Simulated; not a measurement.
# C2H10Al2O2: a spread of methods and bases, part 2 of 2

Gaussian basis; the settings change from run to run. The steps go on from the part before.

### 6 BHLYP/aug-pcseg-2

Options: atoms shaken by 0.03 Å, finite nuclei, D4 dispersion.

in.yaml reads:

```yaml
crystal:
  periodic: [false, false, false]
  atoms:
    - {symbol: C, position_ang: [-0.326886, -1.062943, 2.333289]}
    - {symbol: O, position_ang: [0.002416, -0.299325, 1.107954]}
    - {symbol: Al, position_ang: [0.938764, -0.972997, -0.272725]}
    - {symbol: O, position_ang: [-0.017238, 0.360899, -1.167021]}
    - {symbol: C, position_ang: [0.289763, 0.971048, -2.384922]}
    - {symbol: Al, position_ang: [-0.947478, 0.955563, 0.272771]}
    - {symbol: H, position_ang: [-1.331736, -0.876698, 2.615249]}
    - {symbol: H, position_ang: [-0.154107, -2.133835, 2.134595]}
    - {symbol: H, position_ang: [0.356243, -0.679814, 3.187083]}
    - {symbol: H, position_ang: [0.560652, -2.470855, -0.592651]}
    - {symbol: H, position_ang: [2.520185, -0.483176, -0.393204]}
    - {symbol: H, position_ang: [0.057764, 2.086594, -2.260788]}
    - {symbol: H, position_ang: [-0.277721, 0.651141, -3.263225]}
    - {symbol: H, position_ang: [1.335761, 0.919923, -2.584908]}
    - {symbol: H, position_ang: [-2.479652, 0.489847, 0.370422]}
    - {symbol: H, position_ang: [-0.571056, 2.459339, 0.621212]}
basis:
  gaussian: {orbitals: aug-pcseg-2, nuclear_model: gaussian}
hamiltonian: {xc: {name: BHLYP}, dispersion: d4}
output: {forces: true}
```

Run with:

```
$ dft run in.yaml --threads 4 --pin off --events-out ev --progress --plain --max-ram 11315MiB
```

What it wrote, cut to the lines that bear on the results:

```text
Functional definition: BHLYP
  name "BHLYP"
  cite "Becke, J. Chem. Phys. 98, 1372 (1993) doi:10.1063/1.464304"
  cite "Becke, Phys. Rev. A 38, 3098 (1988) doi:10.1103/PhysRevA.38.3098"
  cite "Lee, Yang & Parr, Phys. Rev. B 37, 785 (1988) doi:10.1103/PhysRevB.37.785"
[...]
2220 factors; their error is unknown
[...]
mean field -19528.34603473 eV, -717.6534799878 hartree, gradient 4.5e-5 eV, S^2 0.000000; 0 other end points of the search recorded, 0 dependent functions left out
[...]
reference -19528.34630145 eV, -717.6534897897 hartree; 32, 32 occupied and 482, 482 virtual orbitals, 2220 factors
Total energy: -19528.82185525 eV, -717.6709660694 hartree
Atom 0 at    -0.326886    -1.062943     2.333289 Å, force     2.469116     1.002772     0.106435 eV/Å
Atom 1 at     0.002416    -0.299325     1.107954 Å, force    -0.072313    -1.587588     2.124867 eV/Å
[...]
Atom 6 at    -1.331736    -0.876698     2.615249 Å, force    -0.710389     0.056106    -0.055758 eV/Å
Atom 7 at    -0.154107    -2.133835     2.134595 Å, force    -0.148671     0.799594     0.223302 eV/Å
Atom 8 at     0.356243    -0.679814     3.187083 Å, force    -1.187510    -0.862852    -1.706037 eV/Å
Atom 9 at     0.560652    -2.470855    -0.592651 Å, force    -0.061556     0.119812     0.102668 eV/Å
Atom 10 at     2.520185    -0.483176    -0.393204 Å, force    -0.923852    -0.366629     0.175729 eV/Å
Atom 11 at     0.057764     2.086594    -2.260788 Å, force     0.384198    -1.605595    -0.365738 eV/Å
Atom 12 at    -0.277721     0.651141    -3.263225 Å, force     0.038894    -0.452685     0.669117 eV/Å
Atom 13 at     1.335761     0.919923    -2.584908 Å, force     0.535789    -0.286972    -0.119209 eV/Å
Atom 14 at    -2.479652     0.489847     0.370422 Å, force     0.309492     0.147464    -0.123283 eV/Å
Atom 15 at    -0.571056     2.459339     0.621212 Å, force    -0.002399    -0.204620    -0.113246 eV/Å
Dipole moment:    -0.020695    -0.136419     0.098518 e Å
```

Run time: 27 s. Hardware: 4 threads of Arm Neoverse V2, shared host; peak memory 3.6 GiB.

Largest force 3.093 eV/Å, dipole 0.81 D.

### 7 HF/cc-pVTZ

Options: charge +1, multiplicity 2, a grid of angular degree 47.

in.yaml reads:

```yaml
crystal:
  periodic: [false, false, false]
  atoms:
    - {symbol: C, position_ang: [-0.290126, -1.026818, 2.348111]}
    - {symbol: O, position_ang: [0.028675, -0.328169, 1.156961]}
    - {symbol: Al, position_ang: [0.983770, -0.951117, -0.293889]}
    - {symbol: O, position_ang: [-0.028699, 0.327900, -1.156834]}
    - {symbol: C, position_ang: [0.290308, 1.026425, -2.348041]}
    - {symbol: Al, position_ang: [-0.983681, 0.950935, 0.294092]}
    - {symbol: H, position_ang: [-1.337127, -0.858527, 2.611016]}
    - {symbol: H, position_ang: [-0.138948, -2.099413, 2.204289]}
    - {symbol: H, position_ang: [0.346540, -0.678779, 3.164200]}
    - {symbol: H, position_ang: [0.552960, -2.453707, -0.575537]}
    - {symbol: H, position_ang: [2.507491, -0.505042, -0.338160]}
    - {symbol: H, position_ang: [0.091722, 2.093149, -2.220445]}
    - {symbol: H, position_ang: [-0.311764, 0.644256, -3.174935]}
    - {symbol: H, position_ang: [1.349446, 0.898934, -2.583963]}
    - {symbol: H, position_ang: [-2.507838, 0.506437, 0.337913]}
    - {symbol: H, position_ang: [-0.552739, 2.453525, 0.575230]}
basis:
  gaussian: {orbitals: cc-pVTZ, final_grid: {core_spheres: 20, valence_spheres: 16, degree: 47}}
total_charge: 1
magnetization: {spin_polarized: true, initial_magnetization: 1}
hamiltonian: {xc: {name: HF}}
```

Launched as before.

What it wrote:

```text
Functional definition: HF
  name "HF"
  cite "Fock, Z. Phys. 61, 126 (1930) doi:10.1007/BF01340294"
  parent pbe
  exchange = exact_x
  correlation = 0
2150 factors; their error is unknown
mean field evaluation 1: about -19446.6807 eV, gradient 4.6e1 eV
mean field evaluation 2: about -19452.2864 eV, gradient 3.1e1 eV
mean field evaluation 4: about -19455.4578 eV, gradient 1.3e0 eV
mean field evaluation 8: about -19455.4728 eV, gradient 2.3e-1 eV
mean field evaluation 16: about -19456.4463 eV, gradient 3.0e-4 eV
mean field evaluation 32: about -19456.4409 eV, gradient 1.9e-1 eV
mean field evaluation 64: about -19456.4383 eV, gradient 5.0e-1 eV
mean field evaluation 96: about -19453.3228 eV, gradient 4.9e0 eV
mean field evaluation 128: about -19455.6875 eV, gradient 1.8e-4 eV
mean field -19456.44633251 eV, -715.0112146668 hartree, gradient 9.9e-6 eV, S^2 0.831561; 4 other end points of the search recorded, 0 dependent functions left out
reference -19456.44633251 eV, -715.0112146668 hartree; 32, 31 occupied and 296, 297 virtual orbitals, 2150 factors
Total energy: -19456.44633251 eV, -715.0112146668 hartree
```

It took 54 s on 4 threads of Arm Neoverse V2, shared host; peak memory 2 GiB.

⟨S²⟩ 0.832.

### 8 wPBEh/cc-pVTZ-DK

Options: atoms shaken by 0.08 Å.

in.yaml reads:

```yaml
crystal:
  periodic: [false, false, false]
  atoms:
    - {symbol: C, position_ang: [-0.432953, -1.164974, 2.214508]}
    - {symbol: O, position_ang: [-0.090872, -0.339361, 1.067328]}
    - {symbol: Al, position_ang: [1.038151, -0.955196, -0.449583]}
    - {symbol: O, position_ang: [-0.072056, 0.255229, -1.233850]}
    - {symbol: C, position_ang: [0.199797, 0.942929, -2.284333]}
    - {symbol: Al, position_ang: [-1.008176, 0.870923, 0.304177]}
    - {symbol: H, position_ang: [-1.266243, -1.005235, 2.597095]}
    - {symbol: H, position_ang: [-0.120239, -2.217104, 2.151102]}
    - {symbol: H, position_ang: [0.345003, -0.576439, 3.066646]}
    - {symbol: H, position_ang: [0.469754, -2.531374, -0.612653]}
    - {symbol: H, position_ang: [2.513763, -0.403733, -0.409007]}
    - {symbol: H, position_ang: [0.032085, 2.170253, -2.287396]}
    - {symbol: H, position_ang: [-0.406803, 0.574685, -3.264963]}
    - {symbol: H, position_ang: [1.549486, 0.845426, -2.534832]}
    - {symbol: H, position_ang: [-2.385031, 0.500998, 0.232220]}
    - {symbol: H, position_ang: [-0.572651, 2.598440, 0.601890]}
basis:
  gaussian: {orbitals: cc-pVTZ-DK}
hamiltonian: {xc: {name: wPBEh}}
output: {forces: true}
```

Same command.

What it wrote, cut to the lines that bear on the results:

```text
Functional definition: wPBEh
  name "wPBEh"
  cite "Heyd, Scuseria & Ernzerhof, J. Chem. Phys. 118, 8207 (2003) doi:10.1063/1.1564060"
  cite "Krukau, Vydrov, Izmaylov & Scuseria, J. Chem. Phys. 125, 224106 (2006) doi:10.1063/1.2404663"
  cite "Heyd & Scuseria, J. Chem. Phys. 120, 7274 (2004) doi:10.1063/1.1668634"
  cite "Ernzerhof & Perdew, J. Chem. Phys. 109, 3313 (1998) doi:10.1063/1.476928"
  cite "Perdew, Burke & Ernzerhof, Phys. Rev. Lett. 77, 3865 (1996) doi:10.1103/PhysRevLett.77.3865"
  parent pbe
[...]
1856 factors; their error is unknown
158 factors; integrals over basis functions are off by at most 5.1e-7 eV
[...]
mean field -19543.17721341 eV, -718.1985157517 hartree, gradient 1.3e-5 eV, S^2 0.000000; 0 other end points of the search recorded, 0 dependent functions left out
[...]
Atom 6 at    -1.266243    -1.005235     2.597095 Å, force    -8.041612     1.282053     2.620120 eV/Å
Atom 7 at    -0.120239    -2.217104     2.151102 Å, force    -0.263148     0.503910    -0.412888 eV/Å
Atom 8 at     0.345003    -0.576439     3.066646 Å, force    -2.108046    -2.311719    -1.806711 eV/Å
Atom 9 at     0.469754    -2.531374    -0.612653 Å, force     0.593230     0.958455     0.004337 eV/Å
Atom 10 at     2.513763    -0.403733    -0.409007 Å, force     0.037401    -0.070203    -0.049186 eV/Å
Atom 11 at     0.032085     2.170253    -2.287396 Å, force     0.272955    -3.108270     0.600372 eV/Å
Atom 12 at    -0.406803     0.574685    -3.264963 Å, force     1.585175     0.690244     2.069121 eV/Å
Atom 13 at     1.549486     0.845426    -2.534832 Å, force    -3.955878     0.336628     0.316937 eV/Å
Atom 14 at    -2.385031     0.500998     0.232220 Å, force    -2.874788    -0.658029    -0.123742 eV/Å
Atom 15 at    -0.572651     2.598440     0.601890 Å, force    -0.308730    -1.782696    -0.332415 eV/Å
Dipole moment:     0.027542    -0.310098     0.136434 e Å
```

It took 11 s on 4 threads of Arm Neoverse V2, shared host; peak memory 1.4 GiB.

Largest force 11.620 eV/Å, dipole 1.63 D.

### 9 PBEsol/STO-3G

This run has D3(BJ) dispersion, relativity set to scalar, high accuracy.

in.yaml reads:

```yaml
crystal:
  periodic: [false, false, false]
  atoms:
    - {symbol: C, position_ang: [-0.290126, -1.026818, 2.348111]}
    - {symbol: O, position_ang: [0.028675, -0.328169, 1.156961]}
    - {symbol: Al, position_ang: [0.983770, -0.951117, -0.293889]}
    - {symbol: O, position_ang: [-0.028699, 0.327900, -1.156834]}
    - {symbol: C, position_ang: [0.290308, 1.026425, -2.348041]}
    - {symbol: Al, position_ang: [-0.983681, 0.950935, 0.294092]}
    - {symbol: H, position_ang: [-1.337127, -0.858527, 2.611016]}
    - {symbol: H, position_ang: [-0.138948, -2.099413, 2.204289]}
    - {symbol: H, position_ang: [0.346540, -0.678779, 3.164200]}
    - {symbol: H, position_ang: [0.552960, -2.453707, -0.575537]}
    - {symbol: H, position_ang: [2.507491, -0.505042, -0.338160]}
    - {symbol: H, position_ang: [0.091722, 2.093149, -2.220445]}
    - {symbol: H, position_ang: [-0.311764, 0.644256, -3.174935]}
    - {symbol: H, position_ang: [1.349446, 0.898934, -2.583963]}
    - {symbol: H, position_ang: [-2.507838, 0.506437, 0.337913]}
    - {symbol: H, position_ang: [-0.552739, 2.453525, 0.575230]}
basis:
  gaussian: {orbitals: STO-3G}
hamiltonian: {xc: {name: PBEsol}, dispersion: d3bj, pseudopotentials: {relativity: scalar}}
accuracy: high
```

Same command.

What it wrote:

```text
Functional definition: PBEsol
  name "PBEsol"
  cite "Perdew et al., Phys. Rev. Lett. 100, 136406 (2008) doi:10.1103/PhysRevLett.100.136406"
  cite "Perdew, Burke & Ernzerhof, Phys. Rev. Lett. 77, 3865 (1996) doi:10.1103/PhysRevLett.77.3865"
  parent pbesol
  exchange = pbesol_x
  correlation = pbesol_c
1099 factors; integrals over basis functions are off by at most 4.9e-9 eV
mean field evaluation 1: about -19239.7324 eV, gradient 3.2e1 eV
mean field evaluation 2: about -19240.1258 eV, gradient 2.9e1 eV
mean field evaluation 4: about -19242.8698 eV, gradient 1.0e0 eV
mean field evaluation 8: about -19242.6864 eV, gradient 1.1e-2 eV
mean field evaluation 16: about -19242.6864 eV, gradient 4.4e-7 eV
mean field -19242.68644540 eV, -707.1556837070 hartree, gradient 7.0e-8 eV, S^2 0.000000; 0 other end points of the search recorded, 0 dependent functions left out
reference -19242.68644855 eV, -707.1556838229 hartree; 32, 32 occupied and 16, 16 virtual orbitals, 1099 factors
Total energy: -19242.84472662 eV, -707.1615004347 hartree
Relativity: scalar
```

It took 1.7 s on 4 threads of Arm Neoverse V2, shared host.

### 10 All runs side by side

| level | charge | multiplicity | geometry | functions | energy (eV) | time |
| --- | --- | --- | --- | --- | --- | --- |
| r2SCAN/def2-mTZVP | 0 | 1 | relaxed | 160 | -19550.877 | 8.5 s |
| revPBE0/6-31++G** | 0 | 1 | shaken | 182 | -19521.776 | 6.5 s |
| wB97/cc-pVDZ | 0 | 1 | shaken | 142 | -19521.378 | 45 s |
| RPBE/cc-pVDZ | 0 | 1 | relaxed | 142 | -19527.775 | 1.5 s |
| BHLYP/aug-pcseg-2 | 0 | 1 | shaken | 514 | -19528.822 | 27 s |
| HF/cc-pVTZ | 1 | 2 | relaxed | 328 | -19456.446 | 54 s |
| wPBEh/cc-pVTZ-DK | 0 | 1 | shaken | 328 | -19543.177 | 11 s |
| PBEsol/STO-3G | 0 | 1 | relaxed | 48 | -19242.845 | 1.7 s |

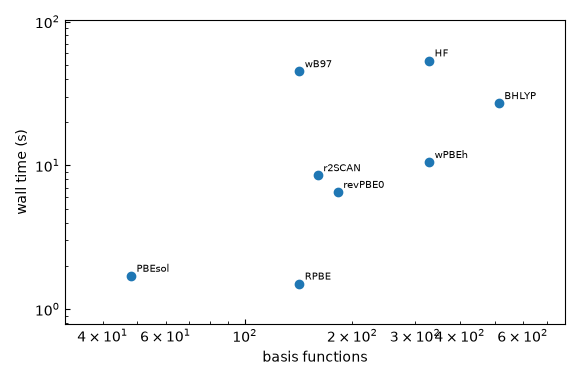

Wall time against the number of basis functions (shared host).

### 11 What came out

The summary covers parts 1 to 2.

| quantity | value |
| --- | --- |
| runs | 8 |
| quickest | RPBE/cc-pVDZ, 1.5 s |
| slowest | HF/cc-pVTZ, 54 s |
| spread of total energies, same state and geometry | 308.0 eV |

In words: Run time spans a factor of 36, from RPBE/cc-pVDZ to HF/cc-pVTZ. The jobs differ in tasks and options as well as level. The totals spread over 308 eV; they can't be compared across methods or bases. Some of these runs are scalar-relativistic and others not, which shifts the totals of all-electron atoms past neon by several eV an atom and more; core potentials, where a basis has them, take the core out of the total altogether. At the PBE0-D4/def2-TZVP geometry and in the same state, the sound runs without point charges leave forces up to 0.43 eV/Å (r2SCAN/def2-mTZVP), against 20.6 eV/Å where the atoms were moved.
